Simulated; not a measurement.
## Angle-resolved view of the (210) face of CsCl-type YCu (slab Y6Cu5)

How far below the vacuum do the levels of the (210) face of CsCl-type YCu (slab Y6Cu5) lie, and where along the normal do they sit?

Method: DFT, LDA, plane-wave PAW, default files, scalar-relativistic.

## Step 1: The structure

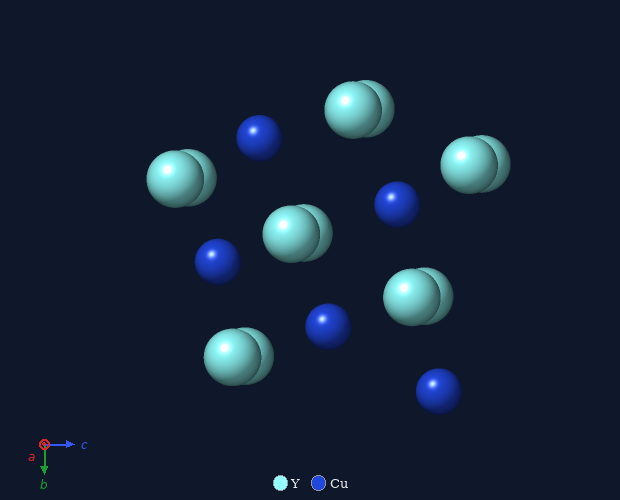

Start, viewed from the side, with the c axis across the page; yttrium light teal, copper blue. Some periodic images of atoms are drawn too.

The cell holds 11 atoms: 6 Y and 5 Cu. Its edges and angles: a = 3.458 Å, b = 7.733 Å, c = 21.733 Å, α = 90.0°, β = 90.0°, γ = 90.0°. It derives from YCu. How the cell was made: not stoichiometric; both faces alike. Regions: L1, 1 atom (1 Y); L2, 1 atom (1 Cu); L3, 1 atom (1 Y); mid, 5 atoms (3 Cu and 2 Y); rest, 3 atoms (2 Y and 1 Cu). Vacuum lies along c.

## Step 2: Layer-resolved bands, DOS and potential

The main run: bands along the zone's path, each state's share in the top and middle regions, the DOS and the planar potential.

File input.yaml:

```yaml
crystal:
  lattice:
    - [3.45811539, 0.0, 0.0]
    - [0.0, 7.7325810861, 0.0]
    - [0.0, 0.0, 21.7325810861]
  atoms:
    - { symbol: "Y", position: [1.0, 0.1966691865, 0.6690448841] }
    - { symbol: Cu, position: [0.5, 0.9278231381, 0.6271640416] }
    - { symbol: "Y", position: [1.0, 0.6227192283, 0.6031740645] }
    - { symbol: Cu, position: [0.5, 0.3262247246, 0.5793575085] }
    - { symbol: "Y", position: [1.0, 0.01943911, 0.535580592] }
    - { symbol: Cu, position: [0.5, 0.71943911, 0.5] }
    - { symbol: "Y", position: [1.0, 0.41943911, 0.464419408] }
    - { symbol: Cu, position: [0.5, 0.1126534954, 0.4206424915] }
    - { symbol: "Y", position: [1.0, 0.8161589917, 0.3968259355] }
    - { symbol: Cu, position: [0.5, 0.5110550819, 0.3728359584] }
    - { symbol: "Y", position: [1.0, 0.2422090335, 0.3309551159] }
kpoints:
  mp_grid: { grid: [12, 6, 1] }
scf:
  occupations: { method: fermi_dirac, width: 0.05 }
  n_extra_bands: 16
hamiltonian:
  xc: lda
  pseudopotentials: { kind: paw }
output:
  forces: true
  write_potential: true
  volumetric_format: []
  dos:
    projected: true
    de: 0.05
    e_range: [-30, 12]
    method: { smearing: { sigma: 0.15, scheme: gaussian } }
  eigenstates:
    kpoints:
      - [0.5, 0.0, 0.0]
      - [0.45833333, 0.0, 0.0]
      - [0.41666667, 0.0, 0.0]
      - [0.375, 0.0, 0.0]
      - [0.33333333, 0.0, 0.0]
      - [0.29166667, 0.0, 0.0]
      # [... 28 more points ...]
      - [0.5, 0.16666667, 0.0]
      - [0.5, 0.08333333, 0.0]
    e_range: [-8.0, 4.0]
    unfold:
      supercell_matrix: [[1, 0, 0], [0, 1, 0], [0, 0, 1]]
      layers:
        axis: 3
        edges: [0.1469, 0.431586, 0.431686, 0.568312, 0.568412, 0.853099]
```

Started as:

```sh
dft run input.yaml --threads 8 --pin off --max-ram 20480MiB --backend cpu --events-out ev --progress --plain --runs-dir out
```

Numbers of over 12 decimals in the logs are rounded to 6 here.

The program printed:

```text
scf.n_extra_bands = 16 over 81 filled bands (N_el = 161.0): the run solves 97 bands
Engine: dft, x86_64-unknown-linux-gnu
Pseudopotentials: kind: paw
Pseudopotential: Y, paw, valence charge 11, recommended cutoff 420 eV (normal), Y.paw
Pseudopotential: Cu, paw, valence charge 19, recommended cutoff 420 eV (normal), Cu.paw
Functional definition: SPW92
  exchange = slater_x
  correlation = pw_c
Crystal: 11 atoms, lattice volume = 581.133 Å³
Basis set: ecut = 420 eV, 11351 PW (Γ)
Bands: 97, of which v1, the nominal top of the filled ones, is band 81 counted from 1 (80 counted from 0)
Symmetry: 4 space group operations
Space group: P2/m (ITA 10), of the structure as read, at distance tolerance 8.3e-5 Å
k-points: 28 of 72
Non-local potential: Y, projectors of the file, l = 0: 3, l = 1: 2, l = 2: 2, l = 3: 1
Non-local potential: Cu, projectors of the file, l = 0: 3, l = 1: 2, l = 2: 3, l = 3: 1
PAW form: soft (Blöchl's): semilocal exchange-correlation on the pseudo side does not see the compensation charge
PAW frozen core: Y, regenerated for the run's functional, and the local potential with it (the file was generated under x = pbe(κ = 0.804, μ = 0.219515), c = pbe(β = 0.066725))
PAW frozen core: Cu, regenerated for the run's functional, and the local potential with it (the file was generated under x = pbe(κ = 0.804, μ = 0.219515), c = pbe(β = 0.066725))
PAW one-centre angular grid: Y, 590 points (default); XC on 64 Gauss nodes
PAW one-centre angular grid: Cu, 590 points (default); XC on 64 Gauss nodes
Initial density: superposition of atomic densities (neutral atoms: chi_scale 0, normalization atom), corrected by the library's trained network
Initial wavefunctions: pseudopotential atomic-orbital guess
Functional: x = slater, c = lda
SCF iter   1: F=—  HF=-55249.937868 eV  |F-HF|=—  |Δ(HF+E_count)|=         —  Δρ=8.19e-3  dr2=2.89e-1  ethr=1.77e-3  ⟨swp⟩=7.9  Hψ=10604  notcnv=0  defer=2
preconditioner: auto → LDOS  [metal: Δε(μ)=0.029 eV  Ē_g=10.747 eV  σ=0.050 eV  W_gap=0.15  n_scr=112 (ndim 8)  ℏωp=16.1 eV  f_vac=0.536  D(μ)=5.29/eV (n_scr^D=22)  β→1.0]
SCF iter   2: F=—  HF=-55250.189354 eV  |F-HF|=—  |Δ(HF+E_count)|=   2.51e-1  Δρ=2.08e-2  dr2=1.59e0  ethr=1.80e-4  ⟨swp⟩=3.0  Hψ=5938  notcnv=0  defer=54  recentre
SCF iter   3: F=—  HF=-55249.897437 eV  |F-HF|=—  |Δ(HF+E_count)|=   2.92e-1  Δρ=5.07e-3  dr2=8.22e-2  ethr=1.80e-4  ⟨swp⟩=2.9  Hψ=5429  notcnv=0  defer=54
SCF iter   4: F=—  HF=-55249.885486 eV  |F-HF|=—  |Δ(HF+E_count)|=   1.20e-2  Δρ=2.04e-3  dr2=1.76e-2  ethr=5.11e-5  ⟨swp⟩=2.0  Hψ=5629  notcnv=0  defer=53
SCF iter   5: F=—  HF=-55249.883119 eV  |F-HF|=—  |Δ(HF+E_count)|=   2.37e-3  Δρ=4.66e-4  dr2=1.12e-3  ethr=1.09e-5  ⟨swp⟩=2.0  Hψ=3452  notcnv=0  defer=53
SCF iter   6: F=—  HF=-55249.883143 eV  |F-HF|=—  |Δ(HF+E_count)|=   2.37e-5  Δρ=2.12e-4  dr2=2.56e-4  ethr=6.94e-7  ⟨swp⟩=2.0  Hψ=3467  notcnv=0  defer=53
SCF iter   7: F=—  HF=-55249.883152 eV  |F-HF|=—  |Δ(HF+E_count)|=   8.95e-6  Δρ=3.76e-5  dr2=9.42e-6  ethr=1.59e-7  ⟨swp⟩=2.0  Hψ=3657  notcnv=0  defer=53
SCF iter   8: F=—  HF=-55249.883353 eV  |F-HF|=—  |Δ(HF+E_count)|=   2.01e-4  Δρ=4.78e-5  dr2=9.34e-6  ethr=5.85e-9  ⟨swp⟩=3.0  Hψ=4941  notcnv=0  defer=53
SCF iter   9: F=—  HF=-55249.883353 eV  |F-HF|=—  |Δ(HF+E_count)|=   2.96e-7  Δρ=3.60e-5  dr2=5.16e-6  ethr=5.80e-9  ⟨swp⟩=2.0  Hψ=4768  notcnv=0  defer=53
SCF iter  10: F=—  HF=-55249.883352 eV  |F-HF|=—  |Δ(HF+E_count)|=   6.30e-7  Δρ=9.19e-6  dr2=3.75e-7  ethr=3.20e-9  ⟨swp⟩=2.0  Hψ=3293  notcnv=0  defer=53
SCF iter  11: F=-55249.883352 eV  HF=-55249.883352 eV  |F-HF|=1.14e-8  |Δ(HF+E_count)|=   4.30e-8  Δρ=1.91e-6  dr2=1.68e-8  ethr=6.21e-11  ⟨swp⟩=16.9  Hψ=18876  notcnv=0
SCF 1 converged in 11 iterations: F = -55249.883352 eV  dr2 = 1.68e-8
  greatest PAW one-centre occupation: 1.000 electrons in one spin orbital (limit 2), on the Cu atom at site 5 (counted from 0), in its partial waves of l = 0
NSCF: frozen V_eff on 36 k-points
WARN: The output density's exchange-correlation potential varies sharply where the density is thin. Do not read a vacuum level from v_tot or v_xc, or from such a field of the output density. On a cell that repeats whose density bears no net charge and no dipole along the vacuum's axis use v_es (v_loc + v_h of the components); under efield.dipole_correction with no amplitude use v_es + v_field, which holds any externa [...]
SCF converged after 11 iterations
Free energy (F): -55249.883352 eV
Harris-Foulkes:  -55249.883352 eV  (|F-HF|=1.14e-8)
Internal energy: -55249.832514 eV  (E = F + TS)
E sigma→0 (E₀):  -55249.857933 eV
Entropy (-TS):   -0.050838 eV (-4.622 meV/atom)
Fermi energy:    2.992463 eV
--- Per-component energies (eV) ---
  E_band       = -4284.477206
  E_kinetic    = 3335.875277
  E_local      = -157989.414321  (includes V_loc(G=0)·N_el)
  E_nonlocal   = 2275.125008
  E_hartree    = 76216.513466
  E_xc         = -1473.468504
  E_vxc        = -1766.018214  (∫ρ·V_xc dr)
  E_paw        = -24297.522181  (= ΣΔE_a)
  E_vpaw       = -2573.052782  (= ΣTr[D̂ρ^β])
  E_aug_tail   = 0.001023  (compensation charges beyond the density's cutoff)
  E_ewald      = 46678.831903
  E_core_change = 4.225815  (= ΣΔE_core)
  E_smearing   = -0.050838  (= −TS)
  E_closure    = -0.000000  (closes the sum)
  Σ components = -55249.883352   (vs F -55249.883352, Δ=0.00e0)
--- Forces (eV/Å), atoms counted from 1 ---
  atom   1  Y      0.00000000    -0.01859662     0.00170003
  atom   2  Cu     0.00000000     0.00111909    -0.01540167
  atom   3  Y      0.00000000     0.03346307    -0.00090084
  atom   4  Cu     0.00000000    -0.01160946    -0.00065201
  atom   5  Y      0.00000000    -0.01770610    -0.75034004
  atom   6  Cu     0.00000000     0.00000000     0.00000000
  atom   7  Y      0.00000000     0.01770610     0.75034004
  atom   8  Cu     0.00000000     0.01160946     0.00065201
  atom   9  Y      0.00000000    -0.03346307     0.00090084
  atom  10  Cu     0.00000000    -0.00111909     0.01540167
  atom  11  Y      0.00000000     0.01859662    -0.00170003
  max |Σ_I F_I| component: 2.71e-17 eV/Å
--- Band table (eV; the first three rows and the last of 28) ---
  k-point 0: bands = [... 77 lower, 1.9427, 2.6289, 3.1957, 3.2494, 3.3678, 3.3700, 3.4868, 3.6537, ... 12 higher]
  k-point 1: bands = [... 77 lower, 2.0769, 2.6571, 3.2001, 3.2572, 3.3355, 3.3436, 3.4007, 3.6319, ... 12 higher]
  k-point 2: bands = [... 77 lower, 2.5063, 2.6842, 3.0804, 3.2411, 3.2562, 3.3142, 3.3950, 3.4885, ... 12 higher]
  k-point 27: bands = [... 77 lower, 1.5652, 2.0244, 2.1374, 2.4735, 2.5310, 3.5356, 3.7664, 3.8207, ... 12 higher]
```

Run time: 23 s. Hardware: 8 threads of Intel Xeon at 2.60GHz (Ice Lake), shared host; peak memory 3.2 GiB; 2.9 min of CPU time.

In the SCF lines HF is the Harris–Foulkes energy and dr2 the Hartree energy of the density residual, in eV; the loop may stop once dr2 is under the threshold and the program's other checks hold. Hψ counts applications of the Hamiltonian.

Numbers from this step:

```
free energy                                    : -55249.8834 eV
energy at zero smearing                        : -55249.8579 eV
smearing term TS                               : 0.05084 eV
Fermi energy                                   : 2.992 eV
symmetry operations                            : 4
zero of energy                                 : Fermi level
share of occupied states in no projected shell : 0.0101 of the occupied states in the window
DOS at the Fermi level                         : 6.662 states/eV/cell
work function, upper face                      : 3.281 eV
work function, lower face                      : 3.281 eV
```

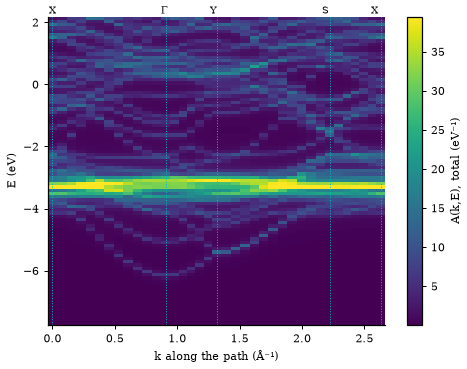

A(k,E), total over k along the path and E. Zero: Fermi level.

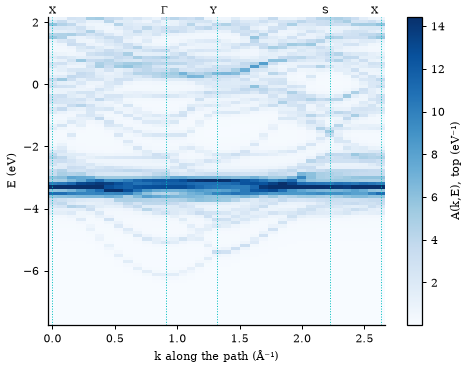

A(k,E), top over k along the path and E. Zero: Fermi level.

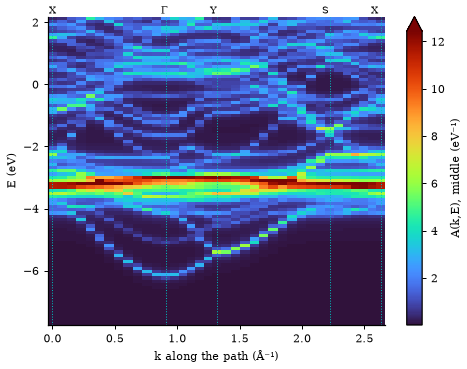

A(k,E), middle over k along the path and E. Zero: Fermi level.

Peaks of A(k,E) at the labelled points: for each region the eleven nearest the zero at most, each over 6 % of that point's highest, and the highest may be left out; weight and spread sum the levels within three half widths or 0.3 eV, so near peaks share levels. Peaks of the spectral function, the first 40 of 132 rows:

| point | weight on | E (eV) | A (1/eV) | weight near the peak | rms spread of levels (eV) |
| --- | --- | --- | --- | --- | --- |
| X | total | -1.38 | 6.777 | 1 | 0 |
| X | total | -0.84 | 13.04 | 3 | 0.117 |
| X | total | -0.6 | 8.386 | 5 | 0.187 |
| X | total | -0.48 | 9.45 | 3 | 0.084 |
| X | total | -0.4 | 9.14 | 3 | 0.084 |
| X | total | -0.06 | 7.683 | 3 | 0.101 |
| X | total | 0.1 | 9.157 | 3 | 0.101 |
| X | total | 0.16 | 8.809 | 3 | 0.101 |
| X | total | 0.54 | 8.004 | 2 | 0.056 |
| X | total | 0.64 | 8.001 | 3 | 0.159 |
| X | total | 0.92 | 6.969 | 2 | 0.134 |
| X | top | -1.38 | 2.6 | 0.388 | 0 |
| X | top | -0.84 | 3.706 | 0.878 | 0.119 |
| X | top | -0.6 | 2.695 | 1.552 | 0.186 |
| X | top | -0.46 | 3.018 | 0.996 | 0.086 |
| X | top | -0.4 | 3.263 | 0.996 | 0.086 |
| X | top | -0.06 | 3.055 | 1.301 | 0.099 |
| X | top | 0.1 | 4.063 | 1.301 | 0.099 |
| X | top | 0.16 | 3.917 | 1.301 | 0.099 |
| X | top | 0.54 | 2.379 | 0.678 | 0.055 |
| X | top | 0.64 | 3.096 | 1.033 | 0.155 |
| X | top | 0.92 | 2.481 | 0.764 | 0.134 |
| X | middle | -1.38 | 1.572 | 0.224 | 0 |
| X | middle | -0.84 | 5.622 | 1.244 | 0.113 |
| X | middle | -0.6 | 2.993 | 1.894 | 0.184 |
| X | middle | -0.48 | 3.472 | 1.006 | 0.08 |
| X | middle | -0.06 | 1.569 | 0.397 | 0.105 |
| X | middle | 0.1 | 1.025 | 0.397 | 0.105 |
| X | middle | 0.16 | 0.97 | 0.397 | 0.105 |
| X | middle | 0.54 | 3.242 | 0.642 | 0.05 |
| X | middle | 0.64 | 1.805 | 0.933 | 0.167 |
| X | middle | 0.92 | 2.002 | 0.47 | 0.13 |
| X | middle | 1.54 | 5.535 | 1.051 | 0.025 |
| Γ | total | -1.66 | 6.6 | 1 | 0 |
| Γ | total | -1.26 | 7.022 | 2 | 0.104 |
| Γ | total | -1.06 | 6.755 | 2 | 0.104 |
| Γ | total | -0.36 | 6.713 | 1 | 0 |
| Γ | total | 0.24 | 12.01 | 5 | 0.102 |
| Γ | total | 0.38 | 15.72 | 6 | 0.151 |
| Γ | total | 0.48 | 9.953 | 7 | 0.179 |

The DOS has structure finer than the step of the table below, so its rows give means over 2 eV, whole bins alone (the curve runs from -25.3 to 1.93 eV). Peaks (eV: height): total -22.9: 43.8, -3.3: 75.0, 0.6: 16.9; Cu 3d -3.3: 69.7; Y 4d -3.5: 4.03, -0.3: 7.10, 0.6: 13.3; Y 5s -4.6: 1.05, -3.6: 0.973, -0.8: 1.93, 0.7: 1.01; Cu 4s -4.1: 2.51, -2.4: 1.73, -0.3: 0.508.

* holds the states left over by the projection beside any projected weight of its own, shared among the starred shells. The DOS by E, zero at the Fermi level; means over each step; 7 of 8 lines; values in states/eV/cell:

| E (eV) | total | Cu 3d | Y 4d | Y 5s | Cu 4s | Y 5p* | Cu 4p* |
| --- | --- | --- | --- | --- | --- | --- | --- |
| -24 | 5.68 | 0.00943 | 0.0297 | 0.0142 | 0.0399 | 0 | 1.3e-4 |
| -22 | 12.3 | 0.0228 | 0.0727 | 0.0340 | 0.0469 | 0 | 2.6e-4 |
| -20 | 0 | 0 | 0 | 0 | 0 | 0 | 0 |
| -18 | 0 | 0 | 0 | 0 | 0 | 0 | 0 |
| -16 | 0 | 0 | 0 | 0 | 0 | 0 | 0 |
| -14 | 0 | 0 | 0 | 0 | 0 | 0 | 0 |
| -12 | 0 | 0 | 0 | 0 | 0 | 0 | 0 |
| -10 | 0 | 0 | 0 | 0 | 0 | 0 | 0 |
| -8 | 0 | 0 | 0 | 0 | 0 | 0 | 0 |
| -6 | 0.627 | 0.00759 | 0.0199 | 0.318 | 0.265 | 0.0146 | 0.00138 |
| -4 | 23.5 | 19.3 | 1.93 | 0.831 | 1.24 | 0.148 | 0.0289 |
| -2 | 7.91 | 4.53 | 1.77 | 0.759 | 0.687 | 0.106 | 0.0585 |
| 0 | 11.3 | 0.649 | 8.20 | 1.08 | 0.347 | 0.605 | 0.467 |

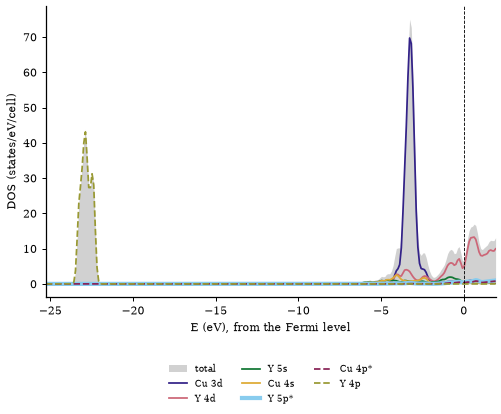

DOS, plotted against E.

Sums over each group's atoms; a table of it gives point samples, which can step over narrow peaks. DOS of the group against E, zero at the Fermi level; 7 of 18 lines; values in states/eV:

| E (eV) | middle: Cu 3d | layer 2: Cu 3d | other layers: Cu 3d | other layers: Y 4d | middle: Y 4d | layer 1: Y 4d | layer 3: Y 4d |
| --- | --- | --- | --- | --- | --- | --- | --- |
| -25.0 | 0 | 0 | 0 | 0 | 0 | 0 | 0 |
| -22.5 | 0.0285 | 0.0137 | 0.0137 | 0.0520 | 0.0769 | 0.0227 | 0.0293 |
| -20.0 | 0 | 0 | 0 | 0 | 0 | 0 | 0 |
| -17.5 | 0 | 0 | 0 | 0 | 0 | 0 | 0 |
| -15.0 | 0 | 0 | 0 | 0 | 0 | 0 | 0 |
| -12.5 | 0 | 0 | 0 | 0 | 0 | 0 | 0 |
| -10.0 | 0 | 0 | 0 | 0 | 0 | 0 | 0 |
| -7.5 | 0 | 0 | 0 | 0 | 0 | 0 | 0 |
| -5.0 | 0.0325 | 0.0144 | 0.0144 | 0.0482 | 0.0328 | 0.0166 | 0.0316 |
| -2.5 | 2.99 | 0.743 | 0.743 | 0.538 | 0.734 | 0.236 | 0.302 |
| 0.0 | 0.313 | 0.0553 | 0.0553 | 1.91 | 1.35 | 1.08 | 0.826 |

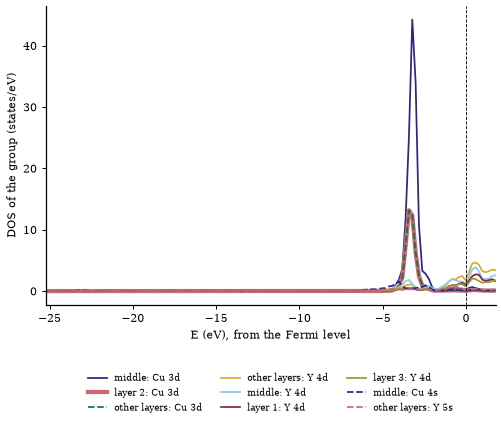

DOS of the group against E.

(Part 1 of 2 ends here.)

[Logs are printed without paths, hosts, clocks, repeated set-up lines and the standing remarks that a program may print on its own settings, such as how far it seeks lower states.]

[Hosts, paths, dates, database ids (printed as entryN), source tags and the programs' standing remarks are cut or masked in the printed files.]

[Maps of the electrostatic potential energy from the program leave out the sawtooth potential of an applied field or a dipole correction, so their vacuum need not be flat; work functions include it.]
